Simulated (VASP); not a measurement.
## Nickel: electronic free energy of the static lattice less the lowest against volume, fitted and tested on a withheld row

System: Nickel, 1 Ni in the cell, space group Fm-3m. From the study “Nickel under strain”.

Method: PBE, spin-polarised from a ferromagnetic start (one magnetic atom a cell); plane waves and PAW (Ni) (VASP 6.6.1). Settings shared by all rows: PAW datasets (Ni), PAW release PBE 64, 19×19×19 k-mesh, ENCUT 400 eV, ISMEAR -1, SIGMA 0.05 eV, starting moments 1 μB. The run is spin-polarised, with a total moment of 0.63 μB a cell. Only the typed magnetic starts were tried, so the magnetic ground state may differ and with it the other results.

Each row is one run; the cell is scaled evenly and the fractional positions agree within 0.0002.

The table, with one value held back:

| volume (Å³/atom) | electronic free energy of the static lattice less the lowest (meV/atom) |
| --- | --- |
| 10.064 | 44.41 |
| 10.502 | 9.09 |
| 10.94 | 0.00 |
| 11.377 | ? |
| 11.815 | 39.87 |

**Question.** Choose a law, fit it, and give the withheld electronic free energy of the static lattice less the lowest (volume = 11.377 Å³/atom).

**Law.** Energy against volume follows the Birch–Murnaghan form, which is a polynomial in the Eulerian strain: second order (which fixes B′ at 4), a parabola in t = (V/10.94)^(−2/3) − 1. In symbols, E = c0 + c1 t + c2 t², with electronic free energy of the static lattice less the lowest in meV/atom.

**Fit.** Least squares on 4 rows gives c0 = -0.15531, c1 = -64.8004 and c2 = 14724.3.

| volume (Å³/atom) | t | computed | fit | computed − fit |
| --- | --- | --- | --- | --- |
| 10.064 | 0.057218 | 44.41 | 44.342 | 0.068 |
| 10.502 | 0.027614 | 9.09 | 9.283 | -0.193 |
| 10.94 | 0 | 0.00 | -0.155 | 0.155 |
| 11.815 | -0.050003 | 39.87 | 39.900 | -0.030 |

The slope vanishes at t = 0.0022, so the minimum lies at V = 10.94 × (1 + t)^(−3/2) = 10.9 Å³/atom. There B = V d²E/dV² = (4/9)(1 + t)² (d²E/dt²) / V = 193 GPa.

**Prediction.** At volume = 11.377 Å³/atom, t = -0.025774, so the law predicts 11.296 meV/atom. The computed value is 11.68 meV/atom, 0.384 above the prediction. The row lies between fitted rows, so this is an interpolation.

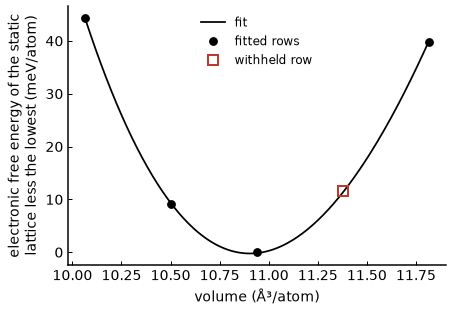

The rows, the fitted law and the withheld row.

Wall times in the study that this comes from, which may hold more runs than are used here (VASP, SCF and bands, PBE, spin-polarised, Ni, 1 atom, k-mesh 19×19×19, cutoff 400 eV): 5 runs, 14 to 21 s each, on 2 MPI ranks of AMD EPYC 9R45 (Zen 5), shared host.

[Hosts, paths, dates, database ids (printed as entryN), source tags and the programs' standing remarks are cut or masked in the printed files.]

[A measured line is paired with the nearest computed mode of its activity, which favours agreement.]

[In band tables of VASP the shares of atoms and orbitals are scaled to a sum of 1 inside the atoms' spheres.]
